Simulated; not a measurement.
# AlH₆NOSi: one molecule under many settings

How do the results and run time of AlH₆NOSi respond when the settings are drawn wide?

Computed with an electronic-structure code, Gaussian basis. Level: the settings change from run to run.

### 1 The relaxed structure

The geometry comes from an earlier relaxation with PBE0-D4 in a triple-zeta def2 set; it is a stationary point, not always the lowest conformer.

10 atoms, charge 0, spin multiplicity 1.

Atoms are counted from 1 here; the program's logs count them from 0.

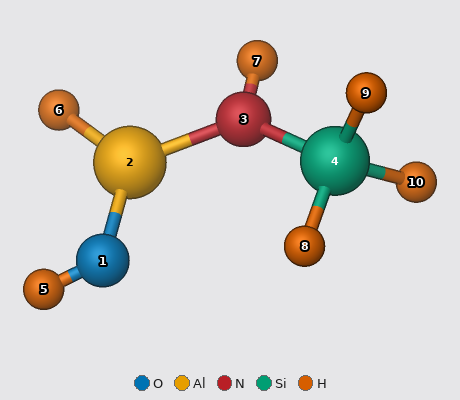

The geometry (oxygen blue, aluminium amber, nitrogen red, silicon teal, hydrogen orange); atoms are numbered from 1 in the order of the file.

### 2 B2GP-PLYP/def2-mTZVP

Set apart from the defaults: atoms shaken by 0.15 Å, finite nuclei.

File in.yaml:

```yaml
crystal:
  periodic: [false, false, false]
  atoms:
    - {symbol: O, position_ang: [-1.855450, 0.284694, -1.468130]}
    - {symbol: Al, position_ang: [-0.046016, 1.276400, -0.960982]}
    - {symbol: N, position_ang: [0.554805, 0.403193, 0.301399]}
    - {symbol: Si, position_ang: [0.716054, -1.334680, 1.049869]}
    - {symbol: H, position_ang: [-2.407462, 0.925541, -1.889045]}
    - {symbol: H, position_ang: [0.128552, 2.679218, -1.345699]}
    - {symbol: H, position_ang: [1.739594, 0.843777, 0.680511]}
    - {symbol: H, position_ang: [-0.668084, -1.677427, 0.455865]}
    - {symbol: H, position_ang: [0.573101, -0.963152, 2.538249]}
    - {symbol: H, position_ang: [1.688954, -2.320270, 0.705225]}
basis:
  gaussian: {orbitals: def2-mTZVP, nuclear_model: gaussian}
hamiltonian: {xc: {name: B2GP-PLYP}}
output: {forces: true}
```

Started as:

```
> dft run in.yaml --threads 2 --pin off --events-out ev --progress --plain --max-ram 4352MiB
```

Standard output, cut to the lines that bear on the results:

```text
Functional definition: B2GP-PLYP
  name "B2GP-PLYP"
  cite "Karton, Tarnopolsky, Lamère, Schatz & Martin, J. Phys. Chem. A 112, 12868 (2008) doi:10.1021/jp801805p"
  cite "Becke, Phys. Rev. A 38, 3098 (1988) doi:10.1103/PhysRevA.38.3098"
  cite "Lee, Yang & Parr, Phys. Rev. B 37, 785 (1988) doi:10.1103/PhysRevB.37.785"
[...]
958 factors; integrals over basis functions are off by at most 1.0e-3 eV
[...]
mean field -18090.23581845 eV, -664.8039043258 hartree, gradient 8.8e-6 eV, S^2 0.000000; 0 other end points of the search recorded, 0 dependent functions left out
12 core orbitals not correlated: weight in the atoms' cores, before any rotation towards them, 1.000 or more for the frozen orbitals, at most 0.000 for the correlated occupied ones
reference -18090.23596138 eV, -664.8039095784 hartree; 12, 12 occupied and 81, 81 virtual orbitals, 958 factors
second order -17.18910496 eV of doubles, -0.00000000 eV of singles
[...]
Total energy: -18096.42403917 eV, -665.0313172427 hartree
Atom 0 at    -1.855450     0.284694    -1.468130 Å, force     4.007587     1.033974     1.201092 eV/Å
Atom 1 at    -0.046016     1.276400    -0.960982 Å, force    -5.710500    -1.536228    -2.763665 eV/Å
Atom 2 at     0.554805     0.403193     0.301399 Å, force     8.363714    -2.714528     5.199777 eV/Å
Atom 3 at     0.716054    -1.334680     1.049869 Å, force    -4.424631     3.381152    -0.362742 eV/Å
Atom 4 at    -2.407462     0.925541    -1.889045 Å, force    -0.794120     0.779347    -0.632592 eV/Å
Atom 5 at     0.128552     2.679218    -1.345699 Å, force     0.488281     1.667569    -0.665212 eV/Å
Atom 6 at     1.739594     0.843777     0.680511 Å, force    -4.550320    -1.021741    -1.549579 eV/Å
Atom 7 at    -0.668084    -1.677427     0.455865 Å, force     1.052736    -0.600184     0.755876 eV/Å
Atom 8 at     0.573101    -0.963152     2.538249 Å, force     0.540379    -0.749694    -0.931301 eV/Å
Atom 9 at     1.688954    -2.320270     0.705225 Å, force     1.026874    -0.239667    -0.251653 eV/Å
Dipole moment:     0.861078     0.157060     0.085380 e Å
```

It took 4.9 s on 2 threads of Intel Xeon at 2.60GHz, shared host.

Largest force 10.216 eV/Å, dipole 4.22 D.

### 3 PBEsol/aug-pcseg-2

Set apart from the defaults: charge -1, multiplicity 2, atoms shaken by 0.03 Å, D4 dispersion, relativity set to scalar.

File in.yaml:

```yaml
crystal:
  periodic: [false, false, false]
  atoms:
    - {symbol: O, position_ang: [-1.725754, 0.435117, -1.366899]}
    - {symbol: Al, position_ang: [-0.286999, 1.280834, -0.828549]}
    - {symbol: N, position_ang: [0.697309, 0.343996, 0.333567]}
    - {symbol: Si, position_ang: [0.559258, -1.238569, 0.964119]}
    - {symbol: H, position_ang: [-2.323851, 0.821804, -1.996166]}
    - {symbol: H, position_ang: [0.096218, 2.657246, -1.313210]}
    - {symbol: H, position_ang: [1.597267, 0.841916, 0.623785]}
    - {symbol: H, position_ang: [-0.698140, -1.833267, 0.475951]}
    - {symbol: H, position_ang: [0.479506, -1.167305, 2.502197]}
    - {symbol: H, position_ang: [1.713409, -2.091332, 0.723892]}
basis:
  gaussian: {orbitals: aug-pcseg-2}
total_charge: -1
magnetization: {spin_polarized: true, initial_magnetization: 1}
hamiltonian: {xc: {name: PBEsol}, dispersion: d4, pseudopotentials: {relativity: scalar}}
```

Same command.

Standard output, cut to the lines that bear on the results:

```text
Functional definition: PBEsol
  name "PBEsol"
  cite "Perdew et al., Phys. Rev. Lett. 100, 136406 (2008) doi:10.1103/PhysRevLett.100.136406"
  cite "Perdew, Burke & Ernzerhof, Phys. Rev. Lett. 77, 3865 (1996) doi:10.1103/PhysRevLett.77.3865"
  parent pbesol
[...]
1395 factors; their error is unknown
[...]
a density is far from that of the atoms, so the factors are made again for it
2071 factors; integrals over basis functions are off by at most 5.9e-4 eV
mean field -18089.50581321 eV, -664.7770771281 hartree, gradient 5.1e-6 eV, S^2 0.750185; 0 other end points of the search recorded, 0 dependent functions left out
reference -18089.50589906 eV, -664.7770802828 hartree; 25, 24 occupied and 305, 306 virtual orbitals, 2071 factors
Total energy: -18089.58573837 eV, -664.7800143234 hartree
Relativity: scalar
```

It took 2.9 min on 2 threads of Intel Xeon at 2.60GHz, shared host; peak memory 1.8 GiB.

⟨S²⟩ 0.750.

### 4 r2SCAN50/aug-cc-pVDZ

Set apart from the defaults: D3(BJ) with three-body dispersion, the search for lower states set to off.

File in.yaml:

```yaml
crystal:
  periodic: [false, false, false]
  atoms:
    - {symbol: O, position_ang: [-1.705947, 0.417941, -1.382324]}
    - {symbol: Al, position_ang: [-0.314997, 1.216356, -0.839652]}
    - {symbol: N, position_ang: [0.721090, 0.345336, 0.309231]}
    - {symbol: Si, position_ang: [0.564083, -1.229889, 1.000201]}
    - {symbol: H, position_ang: [-2.327096, 0.797429, -2.000090]}
    - {symbol: H, position_ang: [0.070967, 2.671408, -1.314860]}
    - {symbol: H, position_ang: [1.542916, 0.852334, 0.612943]}
    - {symbol: H, position_ang: [-0.676333, -1.843309, 0.467156]}
    - {symbol: H, position_ang: [0.483344, -1.176914, 2.487912]}
    - {symbol: H, position_ang: [1.725173, -2.101792, 0.662283]}
basis:
  gaussian: {orbitals: aug-cc-pVDZ}
hamiltonian: {xc: {name: r2SCAN50}, dispersion: d3bjatm}
scf: {lower_state_search: off}
output: {forces: true}
```

Launched as before.

Standard output, cut to the lines that bear on the results:

```text
Functional definition: r2SCAN50
  name "r2SCAN50"
  cite "Bursch, Neugebauer, Ehlert & Grimme, J. Chem. Phys. 156, 134105 (2022) doi:10.1063/5.0086040"
  cite "Furness, Kaplan, Ning, Perdew & Sun, J. Phys. Chem. Lett. 11, 8208 (2020) doi:10.1021/acs.jpclett.0c02405"
  cite "Furness, Kaplan, Ning, Perdew & Sun, J. Phys. Chem. Lett. 11, 9248 (2020) doi:10.1021/acs.jpclett.0c03077"
  parent r2scan
[...]
1500 factors; integrals over basis functions are off by at most 9.1e-4 eV
[...]
mean field -18107.75308315 eV, -665.4476519300 hartree, gradient 2.6e-6 eV, S^2 0.000000; 0 other end points of the search recorded, 0 dependent functions left out
[...]
reference -18107.75310506 eV, -665.4476527351 hartree; 24, 24 occupied and 130, 130 virtual orbitals, 1500 factors
Total energy: -18107.82405116 eV, -665.4502599563 hartree
[...]
Atom 1 at    -0.314997     1.216356    -0.839652 Å, force     0.154245     0.410845    -0.101702 eV/Å
Atom 2 at     0.721090     0.345336     0.309231 Å, force     0.425026     0.391425     0.091338 eV/Å
Atom 3 at     0.564083    -1.229889     1.000201 Å, force    -0.068313    -0.442391     0.178756 eV/Å
Atom 4 at    -2.327096     0.797429    -2.000090 Å, force     0.337829    -0.232668     0.349959 eV/Å
Atom 5 at     0.070967     2.671408    -1.314860 Å, force    -0.035014    -0.088648     0.020598 eV/Å
Atom 6 at     1.542916     0.852334     0.612943 Å, force    -0.184708    -0.133157    -0.058890 eV/Å
Atom 7 at    -0.676333    -1.843309     0.467156 Å, force     0.005358     0.006666     0.000059 eV/Å
Atom 8 at     0.483344    -1.176914     2.487912 Å, force    -0.001195     0.015666    -0.015417 eV/Å
Atom 9 at     1.725173    -2.101792     0.662283 Å, force    -0.005984     0.019239    -0.007828 eV/Å
Dipole moment:     0.046581     0.321512    -0.132128 e Å
Checks for a lower state left out: stability, starts, cluster_reference, orbital_swaps, neighbouring_geometries, increment
```

Wall time 4.7 s (2 threads of Intel Xeon at 2.60GHz, shared host).

Largest force 0.778 eV/Å, dipole 1.68 D.

### 5 B3LYP5/aug-cc-pVTZ

This run has a point charge of 1.00 e beside it, the search for lower states set to light.

in.yaml, as its differences from that of step 4:

```diff
@@ -14,5 +14,5 @@
 basis:
-  gaussian: {orbitals: aug-cc-pVDZ}
-hamiltonian: {xc: {name: r2SCAN50}, dispersion: d3bjatm}
-scf: {lower_state_search: off}
+  gaussian: {orbitals: aug-cc-pVTZ, point_charges: [{charge: 1.00, position_ang: [5.081, -0.537, 0.343]}]}
+hamiltonian: {xc: {name: B3LYP5}}
+scf: {lower_state_search: light}
 output: {forces: true}
```

Launched as before.

Standard output, cut to the lines that bear on the results:

```text
Functional definition: B3LYP5
  name "B3LYP5"
  cite "Stephens, Devlin, Chabalowski & Frisch, J. Phys. Chem. 98, 11623 (1994) doi:10.1021/j100096a001"
  cite "Becke, Phys. Rev. A 38, 3098 (1988) doi:10.1103/PhysRevA.38.3098"
  cite "Lee, Yang & Parr, Phys. Rev. B 37, 785 (1988) doi:10.1103/PhysRevB.37.785"
  cite "Vosko, Wilk & Nusair, Can. J. Phys. 58, 1200 (1980) doi:10.1139/p80-159"
[...]
1509 factors; their error is unknown
[...]
mean field -18110.94687064 eV, -665.5650214553 hartree, gradient 5.4e-5 eV, S^2 0.000000; 0 other end points of the search recorded, 0 dependent functions left out
[...]
reference -18110.94720800 eV, -665.5650338529 hartree; 24, 24 occupied and 306, 306 virtual orbitals, 1509 factors
Total energy: -18110.94720800 eV, -665.5650338529 hartree
Atom 0 at    -1.705947     0.417941    -1.382324 Å, force     0.071459    -0.149577     0.067893 eV/Å
Atom 1 at    -0.314997     1.216356    -0.839652 Å, force    -0.360022     0.601687    -0.380557 eV/Å
Atom 2 at     0.721090     0.345336     0.309231 Å, force     0.677800    -0.088330     0.056997 eV/Å
Atom 3 at     0.564083    -1.229889     1.000201 Å, force    -0.654829    -0.260899     0.329112 eV/Å
Atom 4 at    -2.327096     0.797429    -2.000090 Å, force    -0.156234     0.000196    -0.088836 eV/Å
Atom 5 at     0.070967     2.671408    -1.314860 Å, force     0.095179    -0.107726     0.066289 eV/Å
Atom 6 at     1.542916     0.852334     0.612943 Å, force    -0.162163     0.165173     0.079735 eV/Å
Atom 7 at    -0.676333    -1.843309     0.467156 Å, force     0.176711    -0.024685     0.002355 eV/Å
Atom 8 at     0.483344    -1.176914     2.487912 Å, force     0.127267    -0.020514    -0.075939 eV/Å
Atom 9 at     1.725173    -2.101792     0.662283 Å, force     0.277211    -0.027402    -0.047702 eV/Å
Dipole moment:    -0.317506     0.349045    -0.146338 e Å
```

Run time: 12 s. Hardware: 2 threads of Intel Xeon at 2.60GHz, shared host; peak memory 1.2 GiB.

Largest force 0.798 eV/Å, dipole 2.37 D.

### 6 SPW92/def2-TZVPP

This run has atoms shaken by 0.15 Å, the search for lower states set to light.

File in.yaml:

```yaml
crystal:
  periodic: [false, false, false]
  atoms:
    - {symbol: O, position_ang: [-1.706609, 0.424170, -1.494645]}
    - {symbol: Al, position_ang: [-0.173400, 1.110902, -0.971395]}
    - {symbol: N, position_ang: [0.769377, 0.438613, 0.489545]}
    - {symbol: Si, position_ang: [0.763193, -0.988249, 0.798788]}
    - {symbol: H, position_ang: [-2.291759, 0.711503, -2.025243]}
    - {symbol: H, position_ang: [-0.065609, 2.630923, -1.201684]}
    - {symbol: H, position_ang: [1.521097, 0.695232, 0.873808]}
    - {symbol: H, position_ang: [-0.577504, -1.979395, 0.602853]}
    - {symbol: H, position_ang: [0.450585, -1.006309, 2.622648]}
    - {symbol: H, position_ang: [1.544190, -2.229086, 0.367557]}
basis:
  gaussian: {orbitals: def2-TZVPP}
hamiltonian: {xc: {name: SPW92}}
scf: {lower_state_search: light}
```

Same command.

Standard output:

```text
Functional definition: SPW92
  name "SPW92"
  cite "Dirac, Proc. Camb. Phil. Soc. 26, 376 (1930) doi:10.1017/S0305004100016108"
  cite "Slater, Phys. Rev. 81, 385 (1951) doi:10.1103/PhysRev.81.385"
  cite "Perdew & Wang, Phys. Rev. B 45, 13244 (1992) doi:10.1103/PhysRevB.45.13244"
  exchange = slater_x
  correlation = pw_c
1217 factors; their error is unknown
mean field evaluation 1: about -18000.4469 eV, gradient 1.1e2 eV
mean field evaluation 2: about -17891.1701 eV, gradient 2.2e2 eV
mean field evaluation 4: about -18019.7593 eV, gradient 3.1e1 eV
mean field evaluation 8: about -18021.3768 eV, gradient 1.4e-1 eV
mean field evaluation 16: about -18021.3525 eV, gradient 1.7e-4 eV
mean field -18021.35247304 eV, -662.2724880730 hartree, gradient 2.5e-5 eV, S^2 0.000000; 0 other end points of the search recorded, 0 dependent functions left out
reference -18021.35251814 eV, -662.2724897303 hartree; 24, 24 occupied and 206, 206 virtual orbitals, 1217 factors
Total energy: -18021.35251814 eV, -662.2724897303 hartree
```

Wall time 1.5 s (2 threads of Intel Xeon at 2.60GHz, shared host).

(Continued in part 2 of 2.)
